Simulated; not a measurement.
# Ta: elastic constants

This session takes Ta and sets out to get the elastic tensor.

Method: DFT PBE, scalar-relativistic, plane waves, PAW.

1 further run of the same task is left out (set aside as unsound or not needed).

**What was measured.**

From “Refinement of the equation of state of tantalum”, 2004, arxiv:cond-mat/0403080, for a bulk crystal of Ta: bulk modulus 194 GPa.

“Superconducting properties of the spin Hall candidate Ta3Sb with eightfold degeneracy”, 2022, arxiv:2204.13579 quotes, for a bulk crystal of Ta: debye temperature 246 K.

The runs below are set against these values where they give the same quantity.

### 1 The structure to begin with

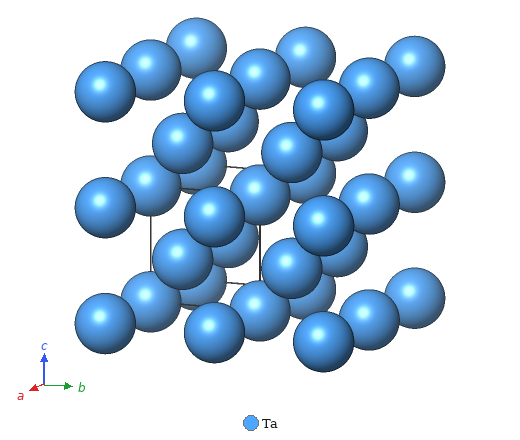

The starting structure, seen slightly off an axis (tantalum blue). 2×2×2 cells are drawn. Atoms on the faces are drawn again on the opposite ones. The cell drawn here is the conventional one.

As a file:

```cif
data_structure
_symmetry_space_group_name_H-M 'P 1'
_symmetry_Int_Tables_number 1
_cell_length_a 2.8708
_cell_length_b 2.8708
_cell_length_c 2.8708
_cell_angle_alpha 109.471
_cell_angle_beta 109.471
_cell_angle_gamma 109.471
_cell_volume 18.21
loop_
_atom_site_label
_atom_site_type_symbol
_atom_site_fract_x
_atom_site_fract_y
_atom_site_fract_z
_atom_site_occupancy
Ta1 Ta 0.00000 0.00000 0.00000 1
```

It is the result of an earlier relaxation at this level (volume 18.21 Å³/atom; gap on the mesh: none (metal)).

### 2 Strained cells: the elastic tensor

Input file input.yaml:

```yaml
crystal:
  lattice:
    - [-1.6574508749, 1.6574508749, 1.6574508749]
    - [1.6574508749, -1.6574508749, 1.6574508749]
    - [1.6574508749, 1.6574508749, -1.6574508749]
  atoms:
    - { symbol: Ta, position: [0.0, 0.0, 0.0] }
basis:
  ecutwfc: 420
kpoints:
  mp_grid: { grid: [8, 8, 8] }
hamiltonian:
  xc: pbe
scf:
  occupations: { method: fermi_dirac, width: 0.15 }
output:
  forces: true
  stress: true
  eigenvalues: true
elastic:
  mode: relaxed_ion
  amplitude: 0.005
```

On the command line:

```bash
> dft run input.yaml --threads 1 --pin off --max-ram 2560MiB --backend cpu --events-out ev --progress --plain --runs-dir out
```

The program printed:

```text
Warning: RAYON_NUM_THREADS=1 ignored (pool sized by the plan → 1); use --threads N
Engine: dft, x86_64-unknown-linux-gnu
Pseudopotentials: kind: paw
Pseudopotential: Ta, paw, valence charge 13, recommended cutoff 420 eV (normal), Ta.paw
Functional definition: PBE
  parameter kappa = 0.804
  parameter beta = 0.06672455060314922
  exchange = pbe_x(kappa = kappa, mu = beta*pi^2/3)
  correlation = pbe_c(beta = beta)
Crystal: 1 atoms, lattice volume = 18.213 Å³
Basis set: ecut = 420 eV, 369 PW (Γ), exchange–correlation on 40×40×40 points (8 copies of the dense FFT grid, shifted against one another)
Bands: 11, of which v1, the nominal top of the filled ones, is band 7 counted from 1 (6 counted from 0)
Symmetry: 48 space group operations
Space group: Im-3m (ITA 229), of the structure as read, at distance tolerance 2.6e-5 Å
k-points: 29 of 512
Non-local potential: Ta, projectors of the file, l = 0: 3, l = 1: 2, l = 2: 2, l = 3: 1
PAW form: soft (Blöchl's): semilocal exchange-correlation on the pseudo side does not see the compensation charge
PAW one-centre angular grid: Ta, 590 points (default); XC on 64 Gauss nodes
Initial density: superposition of atomic densities (neutral atoms: chi_scale 0, normalization atom), corrected by the library's trained network
Initial wavefunctions: pseudopotential atomic-orbital guess
Functional: x = pbe(κ = 0.804, μ = 0.2195149727645171), c = pbe(β = 0.06672455060314922)
SCF iter   1: F=—  HF=-9932.312813 eV  |F-HF|=—  |Δ(HF+E_count)|=         —  Δρ=2.66e-3  dr2=5.60e-4  ethr=1.77e-3  ⟨swp⟩=5.1  Hψ=1762  notcnv=0
preconditioner: auto → none  [metal: Δε(μ)=0.144 eV  Ē_g=8.233 eV  σ=0.150 eV  W_gap=0.23  n_scr=0 (ndim 8)  ℏωp=19.5 eV  f_vac=0.000  D(μ)=1.14/eV (n_scr^D=12)]
SCF iter   2: F=—  HF=-9932.312472 eV  |F-HF|=—  |Δ(HF+E_count)|=   3.41e-4  Δρ=1.04e-3  dr2=4.78e-5  ethr=4.31e-6  ⟨swp⟩=2.3  Hψ=698  notcnv=0
SCF iter   3: F=—  HF=-9932.312525 eV  |F-HF|=—  |Δ(HF+E_count)|=   5.25e-5  Δρ=2.83e-4  dr2=2.96e-6  ethr=3.68e-7  ⟨swp⟩=1.9  Hψ=366  notcnv=0
SCF iter   4: F=—  HF=-9932.312529 eV  |F-HF|=—  |Δ(HF+E_count)|=   3.94e-6  Δρ=3.88e-5  dr2=1.05e-7  ethr=2.28e-8  ⟨swp⟩=2.4  Hψ=475  notcnv=0
SCF iter   5: F=—  HF=-9932.312529 eV  |F-HF|=—  |Δ(HF+E_count)|=   7.27e-7  Δρ=1.30e-5  dr2=1.05e-8  ethr=8.10e-10  ⟨swp⟩=2.2  Hψ=518  notcnv=0
SCF iter   6: F=—  HF=-9932.312529 eV  |F-HF|=—  |Δ(HF+E_count)|=   3.28e-9  Δρ=5.53e-7  dr2=2.61e-11  ethr=8.09e-11  ⟨swp⟩=2.0  Hψ=480  notcnv=0
SCF iter   7: F=—  HF=-9932.312529 eV  |F-HF|=—  |Δ(HF+E_count)|=  1.82e-12  Δρ=8.80e-8  dr2=4.10e-13  ethr=2.01e-13 (applied; sched 1.00e-12)  ⟨swp⟩=2.2  Hψ=511  notcnv=0
SCF iter   8: F=-9932.312529 eV  HF=-9932.312529 eV  |F-HF|=7.28e-12  |Δ(HF+E_count)|=  1.09e-11  Δρ=2.11e-8  dr2=2.38e-14  ethr=1.00e-12  ⟨swp⟩=4.0  Hψ=912  notcnv=0
SCF 1 converged in 8 iterations: F = -9932.312529 eV  dr2 = 2.38e-14
Crystal: 1 atoms, lattice volume = 18.031 Å³
Symmetry: 16 space group operations
k-points: 59 of 512
Initial density: handed on by an earlier stage of this run
Initial wavefunctions: those handed on with the density
iter 1 solved again at ethr=4.71e-7 eV; its pass at ethr=3.10e-3 eV (dr2=6.12e-5 eV) is discarded
SCF iter   1: F=—  HF=-9932.310957 eV  |F-HF|=—  |Δ(HF+E_count)|=         —  Δρ=8.65e-4  dr2=6.15e-5  ethr=4.71e-7  ⟨swp⟩=2.7  Hψ=4723  notcnv=0  defer=1
preconditioner: auto → none  [metal: Δε(μ)=0.048 eV  Ē_g=8.338 eV  σ=0.150 eV  W_gap=0.08  n_scr=0 (ndim 8)  ℏωp=19.6 eV  f_vac=0.000  D(μ)=1.10/eV (n_scr^D=12)]
SCF iter   2: F=—  HF=-9932.310960 eV  |F-HF|=—  |Δ(HF+E_count)|=   2.95e-6  Δρ=4.16e-4  dr2=1.23e-5  ethr=4.71e-7  ⟨swp⟩=1.0  Hψ=648  notcnv=0  defer=1
SCF iter   3: F=—  HF=-9932.310962 eV  |F-HF|=—  |Δ(HF+E_count)|=   2.40e-6  Δρ=4.29e-5  dr2=1.84e-7  ethr=9.43e-8  ⟨swp⟩=1.0  Hψ=648  notcnv=0  defer=1
SCF iter   4: F=—  HF=-9932.310962 eV  |F-HF|=—  |Δ(HF+E_count)|=   3.93e-7  Δρ=4.45e-6  dr2=2.47e-9  ethr=1.42e-9  ⟨swp⟩=2.3  Hψ=970  notcnv=0  defer=1
SCF iter   5: F=—  HF=-9932.310962 eV  |F-HF|=—  |Δ(HF+E_count)|=  4.62e-10  Δρ=1.08e-6  dr2=5.45e-11  ethr=1.90e-11  ⟨swp⟩=2.1  Hψ=962  notcnv=0  defer=1
SCF iter   6: F=—  HF=-9932.310962 eV  |F-HF|=—  |Δ(HF+E_count)|=  3.27e-11  Δρ=1.15e-7  dr2=1.96e-12  ethr=4.19e-13 (applied; sched 1.00e-12)  ⟨swp⟩=2.0  Hψ=1017  notcnv=0  defer=1
SCF iter   7: F=-9932.310962 eV  HF=-9932.310962 eV  |F-HF|=3.64e-12  |Δ(HF+E_count)|=  3.64e-12  Δρ=9.60e-9  dr2=1.28e-14  ethr=1.00e-12  ⟨swp⟩=4.7  Hψ=2149  notcnv=0
SCF 2 converged in 7 iterations: F = -9932.310962 eV  dr2 = 1.28e-14
Crystal: 1 atoms, lattice volume = 18.395 Å³
iter 1 solved again at ethr=3.89e-9 eV; its pass at ethr=3.10e-3 eV (dr2=5.06e-7 eV) is discarded
SCF iter   1: F=—  HF=-9932.311027 eV  |F-HF|=—  |Δ(HF+E_count)|=         —  Δρ=2.35e-4  dr2=4.68e-7  ethr=3.89e-9  ⟨swp⟩=2.1  Hψ=4284  notcnv=0
preconditioner: auto → none  [metal: Δε(μ)=0.060 eV  Ē_g=8.163 eV  σ=0.150 eV  W_gap=0.10  n_scr=0 (ndim 8)  ℏωp=19.4 eV  f_vac=0.000  D(μ)=1.18/eV (n_scr^D=12)]
SCF iter   2: F=—  HF=-9932.311044 eV  |F-HF|=—  |Δ(HF+E_count)|=   1.64e-5  Δρ=1.17e-4  dr2=8.96e-8  ethr=3.60e-9  ⟨swp⟩=1.0  Hψ=648  notcnv=0
SCF iter   3: F=—  HF=-9932.311048 eV  |F-HF|=—  |Δ(HF+E_count)|=   4.52e-6  Δρ=1.11e-5  dr2=1.94e-9  ethr=6.89e-10  ⟨swp⟩=1.0  Hψ=648  notcnv=0
SCF iter   4: F=—  HF=-9932.311048 eV  |F-HF|=—  |Δ(HF+E_count)|=   3.80e-8  Δρ=1.27e-6  dr2=1.18e-11  ethr=1.50e-11  ⟨swp⟩=2.1  Hψ=945  notcnv=0
SCF iter   5: F=—  HF=-9932.311048 eV  |F-HF|=—  |Δ(HF+E_count)|=  5.28e-10  Δρ=1.17e-7  dr2=5.54e-13  ethr=9.05e-14 (applied; sched 1.00e-12)  ⟨swp⟩=2.2  Hψ=852  notcnv=0  defer=1
SCF iter   6: F=-9932.311048 eV  HF=-9932.311048 eV  |F-HF|=7.28e-12  |Δ(HF+E_count)|=  3.64e-12  Δρ=8.57e-9  dr2=4.93e-15  ethr=1.00e-12  ⟨swp⟩=4.5  Hψ=2040  notcnv=0
SCF 3 converged in 6 iterations: F = -9932.311048 eV  dr2 = 4.93e-15
Crystal: 1 atoms, lattice volume = 18.304 Å³
SCF iter   1: F=—  HF=-9932.312161 eV  |F-HF|=—  |Δ(HF+E_count)|=         —  Δρ=2.89e-5  dr2=3.22e-9  ethr=1.00e-12  ⟨swp⟩=9.0  Hψ=5066  notcnv=0
preconditioner: auto → none  [metal: Δε(μ)=0.046 eV  Ē_g=8.205 eV  σ=0.150 eV  W_gap=0.08  n_scr=0 (ndim 8)  ℏωp=19.4 eV  f_vac=0.000  D(μ)=1.16/eV (n_scr^D=12)]
SCF iter   2: F=—  HF=-9932.312161 eV  |F-HF|=—  |Δ(HF+E_count)|=   2.12e-7  Δρ=1.44e-5  dr2=8.03e-10  ethr=1.00e-12  ⟨swp⟩=2.1  Hψ=1275  notcnv=0
SCF iter   3: F=—  HF=-9932.312161 eV  |F-HF|=—  |Δ(HF+E_count)|=   7.06e-8  Δρ=7.76e-8  dr2=4.50e-13  ethr=1.00e-12  ⟨swp⟩=2.3  Hψ=872  notcnv=0
SCF iter   4: F=-9932.312161 eV  HF=-9932.312161 eV  |F-HF|=1.82e-12  |Δ(HF+E_count)|=    0.00e0  Δρ=1.85e-8  dr2=3.68e-14  ethr=1.00e-12  ⟨swp⟩=4.6  Hψ=2126  notcnv=0
SCF 4 converged in 4 iterations: F = -9932.312161 eV  dr2 = 3.68e-14
Crystal: 1 atoms, lattice volume = 18.122 Å³
SCF iter   1: F=—  HF=-9932.312145 eV  |F-HF|=—  |Δ(HF+E_count)|=         —  Δρ=6.70e-5  dr2=1.68e-8  ethr=1.00e-12  ⟨swp⟩=9.4  Hψ=5213  notcnv=0
preconditioner: auto → none  [metal: Δε(μ)=0.005 eV  Ē_g=8.289 eV  σ=0.150 eV  W_gap=0.01  n_scr=0 (ndim 8)  ℏωp=19.5 eV  f_vac=0.000  D(μ)=1.12/eV (n_scr^D=12)]
SCF iter   2: F=—  HF=-9932.312146 eV  |F-HF|=—  |Δ(HF+E_count)|=   1.13e-6  Δρ=3.35e-5  dr2=4.19e-9  ethr=1.00e-12  ⟨swp⟩=2.7  Hψ=1510  notcnv=0
SCF iter   3: F=—  HF=-9932.312146 eV  |F-HF|=—  |Δ(HF+E_count)|=   3.77e-7  Δρ=6.62e-8  dr2=3.63e-13  ethr=1.00e-12  ⟨swp⟩=2.5  Hψ=981  notcnv=0
SCF iter   4: F=-9932.312146 eV  HF=-9932.312146 eV  |F-HF|=3.64e-12  |Δ(HF+E_count)|=  3.64e-12  Δρ=1.99e-8  dr2=2.22e-14  ethr=1.00e-12  ⟨swp⟩=4.3  Hψ=2075  notcnv=0
SCF 5 converged in 4 iterations: F = -9932.312146 eV  dr2 = 2.22e-14
Symmetry: 8 space group operations
k-points: 95 of 512
iter 1 solved again at ethr=1.46e-6 eV; its pass at ethr=3.10e-3 eV (dr2=1.90e-4 eV) is discarded
SCF iter   1: F=—  HF=-9932.312172 eV  |F-HF|=—  |Δ(HF+E_count)|=         —  Δρ=1.27e-3  dr2=2.34e-4  ethr=1.46e-6  ⟨swp⟩=1.9  Hψ=7109  notcnv=0  defer=1
preconditioner: auto → none  [metal: Δε(μ)=0.037 eV  Ē_g=8.243 eV  σ=0.150 eV  W_gap=0.06  n_scr=0 (ndim 8)  ℏωp=19.5 eV  f_vac=0.000  D(μ)=1.14/eV (n_scr^D=12)]
SCF iter   2: F=—  HF=-9932.312099 eV  |F-HF|=—  |Δ(HF+E_count)|=   7.32e-5  Δρ=4.33e-4  dr2=1.70e-5  ethr=1.46e-6  ⟨swp⟩=1.5  Hψ=1173  notcnv=0  defer=1
SCF iter   3: F=—  HF=-9932.312100 eV  |F-HF|=—  |Δ(HF+E_count)|=   7.44e-7  Δρ=1.03e-4  dr2=5.93e-7  ethr=1.31e-7  ⟨swp⟩=1.7  Hψ=1221  notcnv=0  defer=1
SCF iter   4: F=—  HF=-9932.312099 eV  |F-HF|=—  |Δ(HF+E_count)|=   1.00e-6  Δρ=2.14e-6  dr2=4.55e-10  ethr=4.56e-9  ⟨swp⟩=1.1  Hψ=1056  notcnv=0  defer=1
SCF iter   5: F=—  HF=-9932.312099 eV  |F-HF|=—  |Δ(HF+E_count)|=  2.36e-10  Δρ=5.63e-7  dr2=3.53e-11  ethr=3.50e-12  ⟨swp⟩=2.0  Hψ=1711  notcnv=0  defer=1
SCF iter   6: F=—  HF=-9932.312099 eV  |F-HF|=—  |Δ(HF+E_count)|=  1.46e-11  Δρ=1.59e-7  dr2=7.81e-13  ethr=2.71e-13 (applied; sched 1.00e-12)  ⟨swp⟩=2.1  Hψ=1536  notcnv=0  defer=1
SCF iter   7: F=-9932.312099 eV  HF=-9932.312099 eV  |F-HF|=1.82e-12  |Δ(HF+E_count)|=  3.64e-12  Δρ=1.48e-8  dr2=1.89e-14  ethr=1.00e-12  ⟨swp⟩=4.2  Hψ=3310  notcnv=0
SCF 6 converged in 7 iterations: F = -9932.312099 eV  dr2 = 1.89e-14
iter 1 solved again at ethr=9.51e-10 eV; its pass at ethr=3.10e-3 eV (dr2=1.24e-7 eV) is discarded
SCF iter   1: F=—  HF=-9932.312091 eV  |F-HF|=—  |Δ(HF+E_count)|=         —  Δρ=1.29e-4  dr2=1.21e-7  ethr=9.51e-10  ⟨swp⟩=2.1  Hψ=6920  notcnv=0  defer=1
preconditioner: auto → none  [metal: Δε(μ)=0.029 eV  Ē_g=8.243 eV  σ=0.150 eV  W_gap=0.05  n_scr=0 (ndim 8)  ℏωp=19.5 eV  f_vac=0.000  D(μ)=1.14/eV (n_scr^D=12)]
SCF iter   2: F=—  HF=-9932.312097 eV  |F-HF|=—  |Δ(HF+E_count)|=   6.74e-6  Δρ=6.45e-5  dr2=2.99e-8  ethr=9.30e-10  ⟨swp⟩=1.0  Hψ=1044  notcnv=0  defer=1
SCF iter   3: F=—  HF=-9932.312099 eV  |F-HF|=—  |Δ(HF+E_count)|=   1.26e-6  Δρ=4.52e-7  dr2=1.02e-11  ethr=2.30e-10  ⟨swp⟩=1.0  Hψ=1044  notcnv=0  defer=1
SCF iter   4: F=—  HF=-9932.312099 eV  |F-HF|=—  |Δ(HF+E_count)|=  1.82e-11  Δρ=9.80e-8  dr2=4.76e-13  ethr=1.00e-12  ⟨swp⟩=5.8  Hψ=3779  notcnv=0
SCF iter   5: F=-9932.312099 eV  HF=-9932.312099 eV  |F-HF|=0.00e0  |Δ(HF+E_count)|=  3.64e-12  Δρ=2.61e-8  dr2=1.59e-14  ethr=1.00e-12  ⟨swp⟩=4.4  Hψ=3296  notcnv=0
SCF 7 converged in 5 iterations: F = -9932.312099 eV  dr2 = 1.59e-14
SCF iter   1: F=—  HF=-9932.312426 eV  |F-HF|=—  |Δ(HF+E_count)|=         —  Δρ=4.95e-5  dr2=9.23e-9  ethr=1.00e-12  ⟨swp⟩=8.7  Hψ=8038  notcnv=0  defer=1
preconditioner: auto → none  [metal: Δε(μ)=0.108 eV  Ē_g=8.239 eV  σ=0.150 eV  W_gap=0.17  n_scr=0 (ndim 8)  ℏωp=19.5 eV  f_vac=0.000  D(μ)=1.14/eV (n_scr^D=12)]
SCF iter   2: F=—  HF=-9932.312427 eV  |F-HF|=—  |Δ(HF+E_count)|=   5.87e-7  Δρ=2.48e-5  dr2=2.31e-9  ethr=1.00e-12  ⟨swp⟩=2.2  Hψ=2253  notcnv=0  defer=1
SCF iter   3: F=—  HF=-9932.312427 eV  |F-HF|=—  |Δ(HF+E_count)|=   1.96e-7  Δρ=5.30e-8  dr2=1.66e-13  ethr=1.00e-12  ⟨swp⟩=2.3  Hψ=1529  notcnv=0  defer=1
SCF iter   4: F=-9932.312427 eV  HF=-9932.312427 eV  |F-HF|=1.82e-12  |Δ(HF+E_count)|=  3.64e-12  Δρ=1.52e-8  dr2=1.13e-14  ethr=1.00e-12  ⟨swp⟩=4.0  Hψ=3291  notcnv=0
SCF 8 converged in 4 iterations: F = -9932.312427 eV  dr2 = 1.13e-14
SCF iter   1: F=—  HF=-9932.312426 eV  |F-HF|=—  |Δ(HF+E_count)|=         —  Δρ=4.95e-5  dr2=9.23e-9  ethr=1.00e-12  ⟨swp⟩=9.0  Hψ=8230  notcnv=0  defer=1
SCF iter   2: F=—  HF=-9932.312427 eV  |F-HF|=—  |Δ(HF+E_count)|=   5.87e-7  Δρ=2.48e-5  dr2=2.31e-9  ethr=1.00e-12  ⟨swp⟩=2.3  Hψ=2278  notcnv=0  defer=1
SCF iter   3: F=—  HF=-9932.312427 eV  |F-HF|=—  |Δ(HF+E_count)|=   1.96e-7  Δρ=5.24e-8  dr2=1.70e-13  ethr=1.00e-12  ⟨swp⟩=2.3  Hψ=1528  notcnv=0  defer=1
SCF iter   4: F=-9932.312427 eV  HF=-9932.312427 eV  |F-HF|=7.28e-12  |Δ(HF+E_count)|=    0.00e0  Δρ=1.52e-8  dr2=1.14e-14  ethr=1.00e-12  ⟨swp⟩=4.0  Hψ=3286  notcnv=0
SCF 9 converged in 4 iterations: F = -9932.312427 eV  dr2 = 1.14e-14
SCF converged after 8 iterations
Free energy (F): -9932.312529 eV
Harris-Foulkes:  -9932.312529 eV  (|F-HF|=7.28e-12)
Internal energy: -9932.226844 eV  (E = F + TS)
E sigma→0 (E₀):  -9932.269687 eV
Entropy (-TS):   -0.085685 eV (-85.685 meV/atom)
Fermi energy:    18.463157 eV
--- Per-component energies (eV) ---
  E_band       = -106.217411
  E_kinetic    = 365.828148
  E_local      = -554.208177  (includes V_loc(G=0)·N_el)
  E_nonlocal   = 14.891309
  E_hartree    = 192.118733
  E_xc         = -218.385894
  E_vxc        = -203.956222  (∫ρ·V_xc dr)
  E_paw        = -8396.651641  (= ΣΔE_a)
  E_vpaw       = -113.010066  (= ΣTr[D̂ρ^β])
  E_aug_tail   = 0.000130  (compensation charges beyond the density's cutoff)
  E_ewald      = -1335.819453
  E_smearing   = -0.085685  (= −TS)
  E_closure    = 0.000000  (closes the sum)
  Σ components = -9932.312529   (vs F -9932.312529, Δ=0.00e0)
--- Forces (eV/Å), atoms counted from 1 ---
  atom   1  Ta     0.00000000     0.00000000    -0.00000000
  max |Σ_I F_I| component: 4.93e-32 eV/Å
--- Stress (GPa, compression-positive) ---
        0.002662      -0.000000       0.000000
       -0.000000       0.002662      -0.000000
        0.000000      -0.000000       0.002662
  P = ⅓ Tr σ = 0.0027 GPa (0.027 kbar)
--- Band table (eV; the first three rows and the last of 29) ---
  k-point 0: bands = ["-48.6683", "-14.6342", "-14.6342", "-14.6342", "10.5503", "19.1546", "19.1546", "19.1546", "22.3884", "22.3884", "32.9812"]
  k-point 1: bands = ["-48.6522", "-14.8128", "-14.6898", "-14.6351", "11.2146", "18.7396", "18.9768", "19.8237", "21.8607", "22.4015", "33.5032"]
  k-point 2: bands = ["-48.6132", "-15.2257", "-14.8214", "-14.6375", "12.8133", "17.8856", "18.3353", "21.7184", "21.8088", "22.5720", "33.2167"]
  k-point 28: bands = ["-48.4754", "-15.4276", "-15.4276", "-15.4276", "14.6720", "14.6720", "25.1761", "25.1761", "25.1761", "26.9191", "26.9191"]
--- Elastic constants: 2 strain directions × 4 members + reference (group order 48) ---
  dense FFT box of the reference and of every strained cell: 20×20×20
  strains applied: 11, 23; error gains: componentwise 1.00 (the most a stress slope's error grows in a printed constant), spectral 1.73 (1 for all six strains in a standard setting)
  C = ∂σ_k/∂η_j (tension-positive GPa; Voigt order 11 22 33 23 13 12):
       269.347    152.237    152.237      0.000     -0.000     -0.000
       152.237    269.347    152.237     -0.000      0.000     -0.000
       152.237    152.237    269.347     -0.000     -0.000      0.000
         0.000     -0.000      0.000     77.019     -0.000      0.000
        -0.000     -0.000      0.000      0.000     77.019      0.000
         0.000     -0.000      0.000     -0.000      0.000     77.019
  reference stress σ⁰ (GPa):     -0.003     -0.003     -0.003      0.000     -0.000      0.000
  C* (energy form; C + prestress term) asymmetry max|C*_kj − C*_jk| = 2.842e-14 GPa — a small one proves nothing (zero by symmetry where the batch's group is 432, −43m or m−3m); a large one is finite-difference/SCF noise where every solve meets its electron count
  moduli (Voigt/Reuss/Hill, GPa): K = 191.27/191.27/191.27   G = 69.63/68.39/69.01   E = 184.81   ν = 0.339
  mechanically stable: yes (min eigenvalue of sym C = 77.02 GPa)
  strain η (Voigt 11):  stress-route row diagonal C_11 = 269.35 GPa, energy-path curvature d²(F+E_count+ΔE)/dδ²/Ω₀ = 269.29 GPa
    cells at ±δ against ±2δ: C11 269.45 and 269.75 GPa, apart by 0.11 % of the column's largest entry
         δ    σ_11 (GPa)             F (eV)   n_scf  n_hpsi   n_pw
    -1.000e-2      -2.8051       -9932.3109616       7   11829    370   relax 0 steps, max|allowed force component| 0.00e0 eV/Å
    -5.000e-3      -1.3764       -9932.3121465       4   10491    370   relax 0 steps, max|allowed force component| 0.00e0 eV/Å
     5.000e-3       1.3181       -9932.3121614       4   10053    370   relax 0 steps, max|allowed force component| 0.00e0 eV/Å
     1.000e-2       2.5900       -9932.3110483       6   10129    370   relax 0 steps, max|allowed force component| 0.00e0 eV/Å
  strain η (Voigt 23):  stress-route row diagonal C_44 = 77.02 GPa, energy-path curvature d²(F+E_count+ΔE)/dδ²/Ω₀ = 77.07 GPa
    cells at ±δ against ±2δ: C44 76.98 and 76.88 GPa, apart by 0.14 % of the column's largest entry
         δ    σ_23 (GPa)             F (eV)   n_scf  n_hpsi   n_pw
    -1.000e-2      -0.7687       -9932.3120986       7   18264    370   relax 0 steps, max|allowed force component| 0.00e0 eV/Å
    -5.000e-3      -0.3849       -9932.3124271       4   16466    370   relax 0 steps, max|allowed force component| 0.00e0 eV/Å
     5.000e-3       0.3849       -9932.3124271       4   16263    370   relax 0 steps, max|allowed force component| 0.00e0 eV/Å
     1.000e-2       0.7688       -9932.3120986       5   17227    370   relax 0 steps, max|allowed force component| 0.00e0 eV/Å
```

Run time: 16 s. Hardware: 1 thread of AMD EPYC (Zen 3), shared host; peak memory 0.31 GiB.

What follows for a polycrystal (Hill averages; density 16.498 g/cm³):

| quantity | value |
| --- | --- |
| bulk modulus B | 191.3 GPa |
| shear modulus G | 69.0 GPa |
| B/G | 2.77 |
| universal anisotropy index | 0.09 |
| sound speeds v_l, v_t | 4144, 2045 m/s |
| Debye temperature Θ | 260 K |

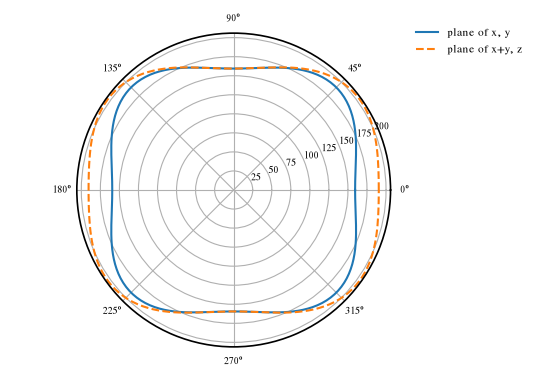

Young's modulus (GPa, as the radius) by direction in planes through the Cartesian axes; the angle runs from the first direction named to the second, and planes that repeat another are left out.

### 3 What came out

| quantity | value |
| --- | --- |
| C11, C12, C44 (relaxed-ion) | 269, 152, 77 GPa |
| B, G, E (Hill) (relaxed-ion) | 191, 69, 185 GPa |
| Poisson ratio (relaxed-ion) | 0.34 |
| Debye temperature | 260 K |

In words: It is stable against strain: the least eigenvalue of C is 77 GPa. By Pugh's rule of thumb B/G = 2.77 (over 1.75) points to a ductile solid; Young's modulus ranges from about 159 to 204 GPa with direction. Measured bulk modulus of Ta: 194 GPa (quoted in “Refinement of the equation of state of tantalum”, 2004, arxiv:cond-mat/0403080). This calculation gives 191 GPa (-1.4 %). The run is for a static lattice at zero temperature. Against the measured Debye temperature of Ta, 246 K (quoted in “Superconducting properties of the spin Hall candidate Ta3Sb with eightfold degeneracy”, 2022, arxiv:2204.13579), the calculated 260 K is off by +5.6 %. Spin-orbit coupling is left out for Ta. For a metal these values are sensitive to the k mesh.
